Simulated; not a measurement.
System: H, space group I4/mmm (No. 139).

The given structure:
```cif
data_structure
_symmetry_space_group_name_H-M 'P 1'
_symmetry_Int_Tables_number 1
_cell_length_a 2.7462
_cell_length_b 2.7462
_cell_length_c 2.7462
_cell_angle_alpha 118.928
_cell_angle_beta 118.928
_cell_angle_gamma 91.866
_cell_volume 14.87
loop_
_atom_site_label
_atom_site_type_symbol
_atom_site_fract_x
_atom_site_fract_y
_atom_site_fract_z
_atom_site_occupancy
H1 H 0.90216 0.90216 0.00000 1
H2 H 0.09784 0.09784 0.00000 1
```

Method: harmonic phonon frequencies at the zone centre with atoms at rest in the given cell, without the long-range term of polar modes, the three translations left out, imaginary frequencies are negative; plane waves with PAW datasets, Γ-centred k mesh. Level: PBE, no spin polarisation.

- wave cutoff: 420 eV
- k mesh: 8×8×8
- occupations: fixed
- pressure: 3 GPa
- phonon method: linear response

Describe the result: the zone-centre optical phonon frequencies (the three acoustic modes are left out).

No frequency is imaginary, so the structure is stable to these displacements (zone-boundary modes weren't tested here). The highest mode lies at 4329.9 cm⁻¹. The optical modes lie at 235.3 (×2), 4329.9 cm⁻¹.

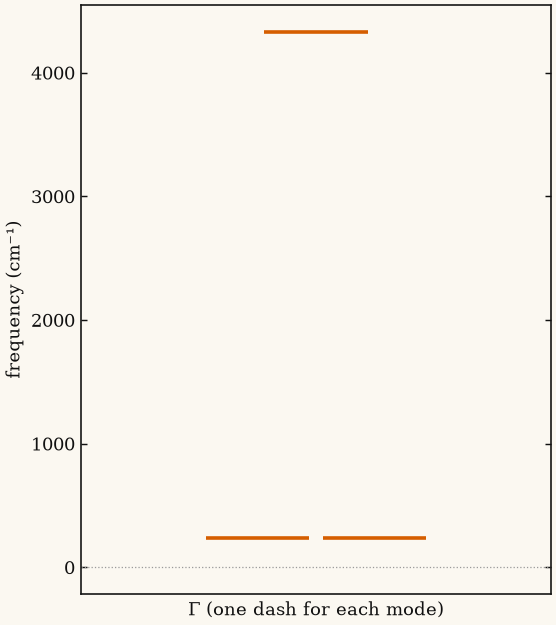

Note: coarse k mesh; weakly bound, no dispersion correction.

The PBE phonon run behind this needed 8 s of wall time on one thread (processor not recorded). The program was a development build.
